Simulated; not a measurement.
# Run report: AlSiH$_{3}$F$_{2}$, single-point calculation

System: AlSiH$_{3}$F$_{2}$.
Method: RKS r2SCAN-D4/def2-TZVPP.

The geometry comes from this level: PBE0-D4/def2-TZVP.

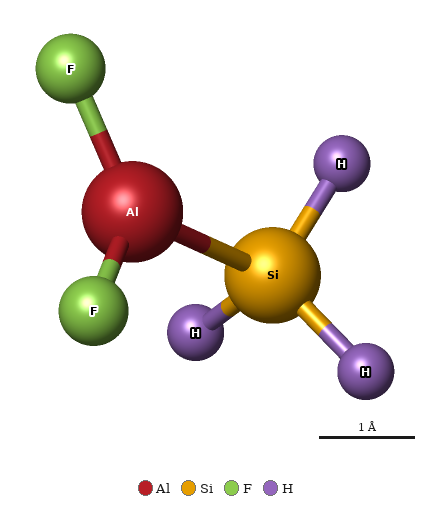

The structure (ball-and-stick view, seen at a tilt). Sticks mark near contacts.

### Input
```yaml
crystal:
  periodic: [false, false, false]
  atoms:
    - {symbol: Al, position_ang: [-1.090078, 0.563111, -0.468354]}
    - {symbol: Si, position_ang: [1.205223, 0.157659, -1.158711]}
    - {symbol: F, position_ang: [-2.288722, -0.510132, -0.803885]}
    - {symbol: F, position_ang: [-1.517834, 1.931719, 0.334791]}
    - {symbol: H, position_ang: [2.155456, 0.837539, -0.239926]}
    - {symbol: H, position_ang: [1.405500, 0.695382, -2.532162]}
    - {symbol: H, position_ang: [1.494825, -1.300260, -1.174159]}
basis:
  gaussian: {orbitals: def2-TZVPP}
hamiltonian: {xc: r2scan, dispersion: d4}
```

Run on 8 threads of Intel Xeon, 31 GiB of memory available, shared host.

Command:
```bash
dft run in.yaml --threads 8 --pin off --events-out ev --progress --plain --max-ram 19148MiB
```

### The program's output
```
Functional definition: r2SCAN
  name "r2SCAN"
  cite "Furness, Kaplan, Ning, Perdew & Sun, J. Phys. Chem. Lett. 11, 8208 (2020) doi:10.1021/acs.jpclett.0c02405"
  cite "Furness, Kaplan, Ning, Perdew & Sun, J. Phys. Chem. Lett. 11, 9248 (2020) doi:10.1021/acs.jpclett.0c03077"
  parent r2scan
  parameter k0 = 0.174
  parameter k1 = 0.065
  parameter a1 = 4.9479
  exchange = r2scan_x(k0 = k0, k1 = k1, a1 = a1)
  correlation = r2scan_c
1046 factors; their error is unknown
mean field evaluation 1: about -19955.6814 eV, gradient 5.7e1 eV
mean field evaluation 2: about -19939.9964 eV, gradient 1.2e2 eV
mean field evaluation 4: about -19960.5021 eV, gradient 3.1e0 eV
mean field evaluation 8: about -19960.5283 eV, gradient 2.3e-2 eV
mean field evaluation 16: about -19960.5066 eV, gradient 5.6e-5 eV
mean field -19960.50656831 eV, -733.5350866681 hartree, gradient 5.6e-5 eV, S^2 0.000000; 0 other end points of the search recorded, 0 dependent functions left out
reference -19960.50658252 eV, -733.5350871903 hartree; 24, 24 occupied and 164, 164 virtual orbitals, 1046 factors
Total energy: -19960.53392224 eV, -733.5360919067 hartree
```

### Summary

```json
{"quantity": "outcome", "value": "converged"}
{"quantity": "total energy", "value": "−19960.5339 eV"}
{"quantity": "mean-field energy", "value": "−19960.5066 eV"}
{"quantity": "dispersion energy", "value": "−0.0273 eV"}
{"quantity": "SCF solution under orbital rotations", "value": "stable"}
{"quantity": "wall time", "value": "0.65 s (CPU time 3.3 s)"}
{"quantity": "peak memory", "value": "0.53 GiB"}
```
